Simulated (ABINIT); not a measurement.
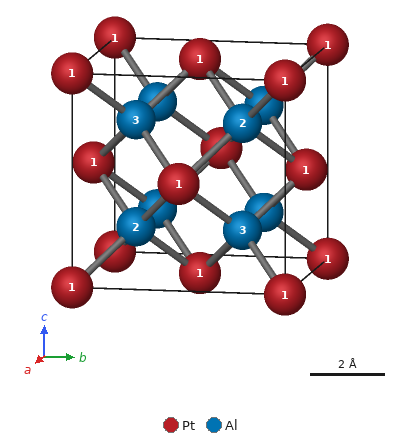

**Figure 1.** The input geometry (ball-and-stick view of the cell 4 times as large as that of the calculation, set on its symmetry axes, seen slightly off an axis; atoms are numbered from 1 in the order of the input). Near neighbours in the crystal (not all of them lie inside the picture): Pt has 8 Al at 2.56 Å; Al has 4 Pt at 2.56 Å.

# Al₂Pt: optical-spectrum calculation (part 1 of 2)

System: Al₂Pt (Fm-3m, 3 atoms in the cell).
Method: Kohn-Sham DFT of a periodic cell, LDA, PseudoDojo NC SR LDA v0.4.1 standard, no spin polarisation (ABINIT 10.8.3).

The structure derives from an entry of the Crystallography Open Database.

**Input**
```
# Datasets
ndtset 3

# Pseudopotentials
pp_dirpath "./"
pseudos "Pt.upf, Al.upf"

# Structure
acell 7.8971675097 7.8971675097 7.8971675097
rprim
     0.0000000000     0.7071067812     0.7071067812
     0.7071067812     0.0000000000     0.7071067812
     0.7071067812     0.7071067812     0.0000000000
ntypat 2
znucl 78 13
natom 3
typat 1 2 2
xred
            0.0            0.0            0.0
            3/4            3/4            3/4
            1/4            1/4            1/4

# Plane-wave basis
ecut 952.398519 eV

# k points
ngkpt 8 8 8
nshiftk 4
shiftk
     0.5000000000     0.5000000000     0.5000000000
     0.5000000000     0.0000000000     0.0000000000
     0.0000000000     0.5000000000     0.0000000000
     0.0000000000     0.0000000000     0.5000000000
istwfk *1

# Exchange and correlation
ixc 7

# Bands and occupations
occopt 4
tsmear 0.00499791

# SCF cycle
nstep 80

# Output
iomode 3
prteig 0
prtebands 0

# Dataset 1: ground state
nband1 16
tolvrs1 1.0e-12
prtden1 1
prtwf1 0
kptopt1 1

# Dataset 2: empty bands at fixed density
iscf2 -3
getden2 1
nband2 24
nbdbuf2 4
tolwfr2 1.0e-12
nstep2 120
prtden2 0
kptopt2 1

# Dataset 3: wave functions and velocity matrix elements in the full zone
optdriver3 8
wfk_task3 "wfk_optics_fullbz"
getwfk3 2
nband3 20
kptopt3 1
prtevk3 1
inclvkb3 2
```

**File optic.abi**
```
&FILES
 ddkfile_1 = 'runo_DS3_1_EVK.nc',
 ddkfile_2 = 'runo_DS3_2_EVK.nc',
 ddkfile_3 = 'runo_DS3_3_EVK.nc',
 wfkfile = 'runo_DS3_WFK.nc'
/
&PARAMETERS
 broadening = 0.001837,
 domega = 0.002,
 maxomega = 0.8,
 scissor = 0.000000,
 tolerance = 0.002
/
&COMPUTATIONS
 num_lin_comp = 1,
 lin_comp = 11,
 num_nonlin_comp = 0
/
```

Machine: 1 thread of Intel Xeon (Granite Rapids), 32 GiB of memory available, shared host.

Command:
```bash
abinit run.abi > log 2>&1
optic optic.abi > optic.log 2>&1
```

**Log**
```
.Version 10.8.3 of ABINIT
 DATASET    1 : space group Fm -3 m (#225); Bravais cF (face-center cubic)
================================================================================
 Values of the parameters that define the memory need for DATASET  1.
     intxc =       0    ionmov =       0      iscf =       7    lmnmax =       8
     lnmax =       8     mgfft =      45  mpssoang =       4    mqgrid =    3001
     natom =       3  nloc_mem =       1    nspden =       1   nspinor =       1
    nsppol =       1      nsym =      48    n1xccc =    2501    ntypat =       2
    occopt =       4   xclevel =       1
       mpw =        3468          nfft =       91125          nkpt =          60
================================================================================
================================================================================

 DATASET    2 : space group Fm -3 m (#225); Bravais cF (face-center cubic)
================================================================================
 Values of the parameters that define the memory need for DATASET  2.
     intxc =       0    ionmov =       0      iscf =      -3    lmnmax =       8
     lnmax =       8     mgfft =      45  mpssoang =       4    mqgrid =    3001
     natom =       3  nloc_mem =       1    nspden =       1   nspinor =       1
    nsppol =       1      nsym =      48    n1xccc =    2501    ntypat =       2
    occopt =       4   xclevel =       1
       mpw =        3468          nfft =       91125          nkpt =          60
================================================================================
================================================================================

 DATASET    3 : space group Fm -3 m (#225); Bravais cF (face-center cubic)
================================================================================
 Values of the parameters that define the memory need for DATASET  3.
     intxc =       0    ionmov =       0      iscf =       7    lmnmax =       8
     lnmax =       8     mgfft =      45  mpssoang =       4    mqgrid =    3001
     natom =       3  nloc_mem =       1    nspden =       1   nspinor =       1
    nsppol =       1      nsym =      48    n1xccc =    2501    ntypat =       2
    occopt =       4   xclevel =       1
       mpw =        3468          nfft =       91125          nkpt =          60
================================================================================
================================================================================

--------------------------------------------------------------------------------
------------- Echo of variables that govern the present computation ------------
--------------------------------------------------------------------------------
 -outvars: echo values of preprocessed input variables --------
            acell      7.8971675097E+00  7.8971675097E+00  7.8971675097E+00 Bohr
              amu      1.95080000E+02  2.69815390E+01
             ecut      3.50000000E+01 Hartree
           getden1          0
           getden2          1
           getden3          0
           getwfk1          0
           getwfk2          0
           getwfk3          2
             iscf1          7
             iscf2         -3
             iscf3          7
              ixc           7
           jdtset        1    2    3
                       outvar_i_n : Printing only first  50 k-points.
         kptrlatt        8   -8    8     -8    8    8     -8   -8    8
          kptrlen      8.93462512E+01
            natom           3
            nband1         16
            nband2         24
            nband3         20
           nbdbuf1          0
           nbdbuf2          4
           nbdbuf3          0
           ndtset           3
            ngfft          45      45      45
             nkpt          60
            nstep1         80
            nstep2        120
            nstep3         80
             nsym          48
           ntypat           2
                       prtocc : prtvol=0, do not print more k-points.
                       prtocc : prtvol=0, do not print more k-points.
                       prtocc : prtvol=0, do not print more k-points.
           occopt           4
        optdriver1          0
        optdriver2          0
        optdriver3          8
           prtden1          1
           prtden2          0
           prtden3          1
        prtebands           0
           prteig           0
           prtevk1          0
           prtevk2          0
           prtevk3          1
            prtwf1          0
            prtwf2          1
            prtwf3          1
            rprim      0.0000000000E+00  7.0710678120E-01  7.0710678120E-01
                       7.0710678120E-01  0.0000000000E+00  7.0710678120E-01
                       7.0710678120E-01  7.0710678120E-01  0.0000000000E+00
           shiftk      5.00000000E-01  5.00000000E-01  5.00000000E-01
          spgroup         225
           tolvrs1     1.00000000E-12
           tolvrs2     0.00000000E+00
           tolvrs3     0.00000000E+00
           tolwfr1     0.00000000E+00
           tolwfr2     1.00000000E-12
           tolwfr3     0.00000000E+00
           tsmear      4.99791000E-03 Hartree
            typat      1  2  2
         wfk_task1          0
         wfk_task2          0
         wfk_task3          7
                       outvars : Printing only first  50 k-points.
           xangst      0.0000000000E+00  0.0000000000E+00  0.0000000000E+00
                       4.4324999971E+00  4.4324999971E+00  4.4324999971E+00
                       1.4774999990E+00  1.4774999990E+00  1.4774999990E+00
            xcart      0.0000000000E+00  0.0000000000E+00  0.0000000000E+00
                       8.3762110476E+00  8.3762110476E+00  8.3762110476E+00
                       2.7920703492E+00  2.7920703492E+00  2.7920703492E+00
             xred      0.0000000000E+00  0.0000000000E+00  0.0000000000E+00
                       7.5000000000E-01  7.5000000000E-01  7.5000000000E-01
                       2.5000000000E-01  2.5000000000E-01  2.5000000000E-01
            znucl       78.00000   13.00000

================================================================================

 chkinp: Checking input parameters for consistency, jdtset=   1.

 chkinp: Checking input parameters for consistency, jdtset=   2.

 chkinp: Checking input parameters for consistency, jdtset=   3.

================================================================================
== DATASET  1 ==================================================================

--- !DatasetInfo
iteration_state: {dtset: 1, }
dimensions: {natom: 3, nkpt: 60, mband: 16, nsppol: 1, nspinor: 1, nspden: 1, mpw: 3468, }
cutoff_energies: {ecut:  35.0, pawecutdg:  -1.0, }
electrons: {nelect:   2.40000000E+01, charge:   0.00000000E+00, occopt:   4.00000000E+00, tsmear:   4.99791000E-03, }
meta: {optdriver: 0, ionmov: 0, optcell: 0, iscf: 7, paral_kgb: 0, }
...

 Exchange-correlation functional for the present dataset will be:
  LDA: Perdew-Wang 92 LSD fit to Ceperley-Alder data - ixc=7
  J.P.Perdew and Y.Wang, PRB 45, 13244 (1992)

 Real(R)+Recip(G) space primitive vectors, cartesian coordinates (Bohr,Bohr^-1):
 R(1)=  0.0000000  5.5841407  5.5841407  G(1)= -0.0895393  0.0895393  0.0895393
 R(2)=  5.5841407  0.0000000  5.5841407  G(2)=  0.0895393 -0.0895393  0.0895393
 R(3)=  5.5841407  5.5841407  0.0000000  G(3)=  0.0895393  0.0895393 -0.0895393
 Unit cell volume ucvol=  3.4825636E+02 bohr^3
 Angles (23,13,12)=  6.00000000E+01  6.00000000E+01  6.00000000E+01 degrees

 getcut: wavevector=  0.0000  0.0000  0.0000  ngfft=  45  45  45
         ecut(hartree)=     35.000   => boxcut(ratio)=   2.09210

--- Pseudopotential description ------------------------------------------------
- pspini: atom type   1  psp file is ./Pt.upf
  78.00000  18.00000  180309                  znucl, zion, pspdat
12 -1012 3 -1 1340                            pspcod,pspxc,lmax,lloc,mmax
     nproj     2     2     2     2

- pspini: atom type   2  psp file is ./Al.upf
  13.00000   3.00000  180309                  znucl, zion, pspdat
12 -1012 2 -1 1854                            pspcod,pspxc,lmax,lloc,mmax
     nproj     2     2     2     0

   6.64355241E+02                                ecore*ucvol(ha*bohr**3)
--------------------------------------------------------------------------------

================================================================================

--- !BeginCycle
iteration_state: {dtset: 1, }
solver: {iscf: 7, nstep: 80, nline: 4, wfoptalg: 0, }
tolerances: {tolvrs: 1.00E-12, }
...

     iter   Etot(hartree)      deltaE(h)  residm     vres2
 ETOT  1  -135.34026279354    -1.353E+02 1.486E-01 3.377E+02
 ETOT  2  -135.37252615834    -3.226E-02 5.139E-02 9.040E+02
 ETOT  3  -135.50984167575    -1.373E-01 1.057E-02 1.766E+01
 ETOT  4  -135.51216926876    -2.328E-03 5.885E-03 1.214E+00
 ETOT  5  -135.51232282608    -1.536E-04 2.337E-03 9.643E-02
 ETOT  6  -135.51233654620    -1.372E-05 3.142E-03 1.873E-03
 ETOT  7  -135.51233679701    -2.508E-07 8.962E-04 1.957E-05
 ETOT  8  -135.51233679962    -2.608E-09 9.614E-04 1.241E-06
 ETOT  9  -135.51233679980    -1.818E-10 2.788E-04 2.190E-08
 ETOT 10  -135.51233679981    -6.821E-12 7.552E-04 4.624E-11
 ETOT 11  -135.51233679981    -8.328E-12 2.036E-04 8.702E-14

 At SCF step   11       vres2   =  8.70E-14 < tolvrs=  1.00E-12 =>converged.

 Cartesian components of stress tensor (hartree/bohr^3)
  sigma(1 1)=  1.76925640E-04  sigma(3 2)=  0.00000000E+00
  sigma(2 2)=  1.76925640E-04  sigma(3 1)=  0.00000000E+00
  sigma(3 3)=  1.76925640E-04  sigma(2 1)=  0.00000000E+00
```
